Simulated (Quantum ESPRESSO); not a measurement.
## NaLa: 7 runs along one coordinate

System: NaLa (P-6m2, 2 atoms in the cell).
Method: Kohn-Sham DFT of a periodic cell, PBE, SSSP 1.3 efficiency PBE, no spin polarisation (Quantum ESPRESSO 7.5).

The 7 runs differ only in the geometry, by an even scaling of the cell at fixed fractional positions. The structure derives from a Materials Project entry.

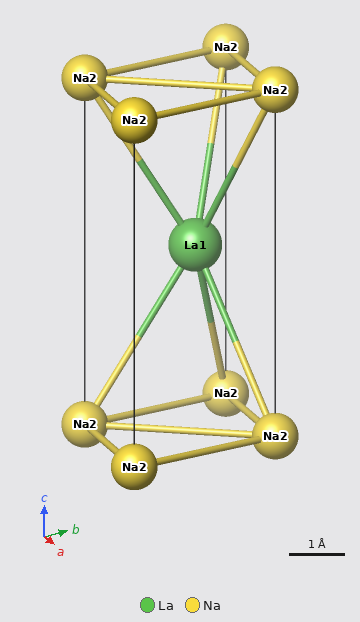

Figure 1. The structure of run 4 (ball-and-stick view of the cell of the calculation, seen slightly off an axis; atoms are numbered from 1 in the order of the input).

### Input of run 4
```
&CONTROL
  calculation = 'scf'
  prefix = 'pwscf'
  outdir = './tmp'
  pseudo_dir = './pseudo'
  tprnfor = .true.
  tstress = .true.
  disk_io = 'nowf'
/
&SYSTEM
  ibrav = 0
  nat = 2
  ntyp = 2
  ecutwfc = 55
  ecutrho = 440
  nbnd = 16
  occupations = 'smearing'
  smearing = 'fd'
  degauss = 0.00367493
/
&ELECTRONS
  conv_thr = 4d-10
  electron_maxstep = 120
  mixing_beta = 0.5
/
ATOMIC_SPECIES
La   138.9055 La.paw.z_11.atompaw.wentzcovitch.v1.2.upf
Na    22.9898 na_pbe_v1.5.uspp.F.UPF
CELL_PARAMETERS angstrom
   3.6062507687    0.0000000000    0.0000000000
  -1.8031253843    3.1231047781    0.0000000000
   0.0000000000    0.0000000000    6.4837820000
ATOMIC_POSITIONS crystal
La     0.3333333333    0.6666666667    0.5000000000
Na     0.0000000000    0.0000000000    0.0000000000
K_POINTS automatic
9 9 4 0 0 0
```

Command:
```bash
OMP_NUM_THREADS=1 pw.x -in pw.in > pw.out
```

Lattice vectors (Å) and fractional positions of run 4:
```
   3.606251    0.000000    0.000000
  -1.803125    3.123105    0.000000
   0.000000    0.000000    6.483782
La  0.333333  0.666667  0.500000
Na  0.000000  0.000000  0.000000
```

Run 6 differs from it as follows:
```diff
-   3.6062507687    0.0000000000    0.0000000000
-  -1.8031253843    3.1231047781    0.0000000000
-   0.0000000000    0.0000000000    6.4837820000
+   3.6537068788    0.0000000000    0.0000000000
+  -1.8268534394    3.1642029750    0.0000000000
+   0.0000000000    0.0000000000    6.5691047056
```

### Results, with one run withheld

| run | volume per atom (Å³) | free energy per atom, from the lowest run given (meV) | pressure (GPa) |
| --- | --- | --- | --- |
| 1 | 34.322 | 6.88 | 1.07 |
| 2 | 35.052 | 2.90 | 0.68 |
| 3 | 35.782 | 0.65 | 0.31 |
| 4 | 36.512 | 0.00 | −0.03 |
| 5 | 37.243 | 0.84 | −0.34 |
| 6 | 37.973 | ? | ? |
| 7 | 38.703 | 6.55 | −0.90 |

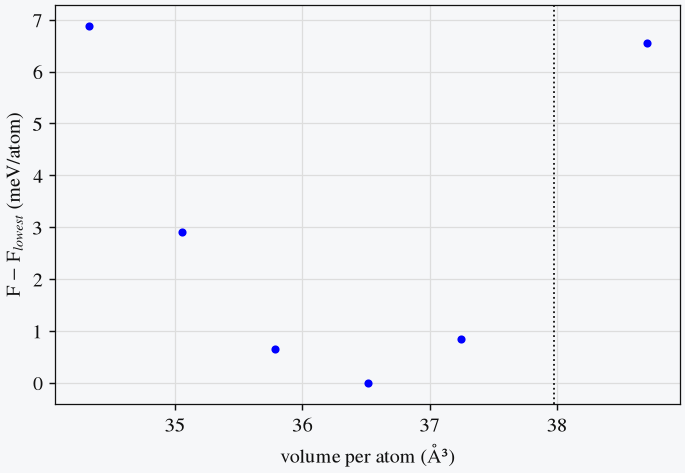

Figure 2. Free energy per atom of the runs given; the dotted line marks run 6.

What should run 6 give?

A cubic polynomial in V^(−2/3) (the Birch–Murnaghan form), fitted to the 6 runs given, misses them by under 0.01 meV per atom. With x = V^(−2/3) − 0.09135 Å⁻², it reads F = 0.075979 + 400.96 x + 5.0261e+05 x² − 3.4072e+06 x³ (meV per atom). At run 6 it gives 3.06 meV per atom, and the run itself gives 3.06. The slope of the fit gives a pressure −dF/dV of −0.63 GPa there, and the run prints −0.63 GPa. The fit has its minimum at 36.457 Å³ per atom, where V d²F/dV² gives 16.4 GPa. Cell shape and fractional positions are held, so this is the stiffness under even scaling; the relaxed bulk modulus wasn't computed.

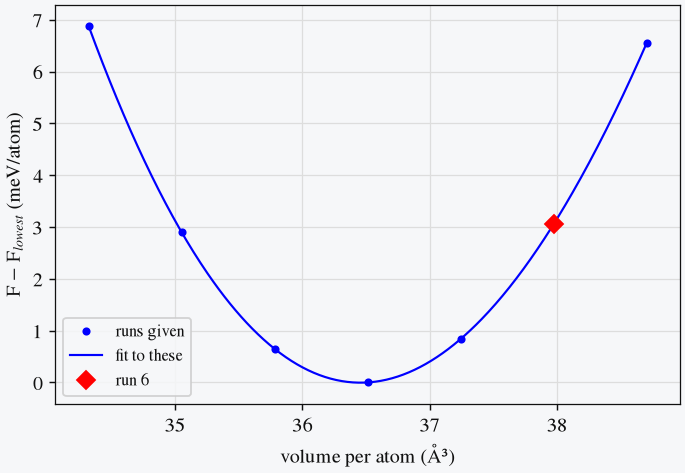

Figure 3. The fit and the withheld run.

### Some lines of the output (run 6)
```
[...]
     total energy              =    -553.54622837 Ry
     total energy              =    -553.54894654 Ry
     total energy              =    -553.54904895 Ry
     total energy              =    -553.54907950 Ry
     total energy              =    -553.54908113 Ry
     total energy              =    -553.54908596 Ry
     total energy              =    -553.54908668 Ry
     total energy              =    -553.54908670 Ry
     total energy              =    -553.54908671 Ry
     the Fermi energy is     6.1365 ev
!    total energy              =    -553.54908671 Ry
     The total energy is F=E-TS. E is the sum of the following terms:
     Computing stress (Cartesian axis) and pressure
          total   stress  (Ry/bohr**3)                   (kbar)     P=       -6.33
```

Notes on the run: negative rho.

Run times: 7 timed runs behind this (PBE single point; inputs of 2 atoms) took 87 s to 2.4 min of wall time each (median 1.7 min), on one thread of Arm Neoverse V1. The hosts were shared with other jobs, which can slow a run.
